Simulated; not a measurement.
# Zirconium: reflectivity from infrared to ultraviolet

Zirconium (Zr) in the hexagonal space group P6₃/mmc, with a = 3.232 Å and c = 5.147 Å. The run used PBE, for independent particles, on a mesh of 15 × 15 × 8 k-points. The carriers enter as a Drude term with a damping of 0.05 eV, which is set by hand. The field points across the optic axis.

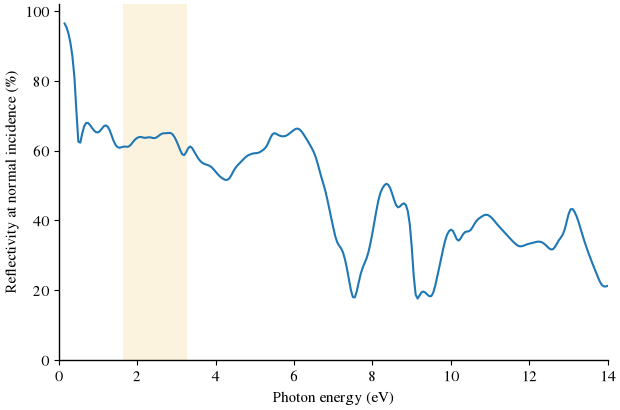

At 0.5 eV the metal reflects 63 % of the light. Within the visible range (shaded) the value runs between 59 and 65 %. Reflectivity falls under one half at 6.8 eV. The carriers alone would have a plasma energy of 3.9 eV; transitions between bands shape the curve as well.

Local fields are left out.

Values given without a source come from calculations.

The run (SCF and optical response, PBE, Zr, 2 atoms, k-mesh 11×11×6, cutoff 420 eV, dense mesh 15×15×8) took 77 s on 4 threads of Intel Xeon at 2.50GHz (Skylake/Cascade Lake), shared host.
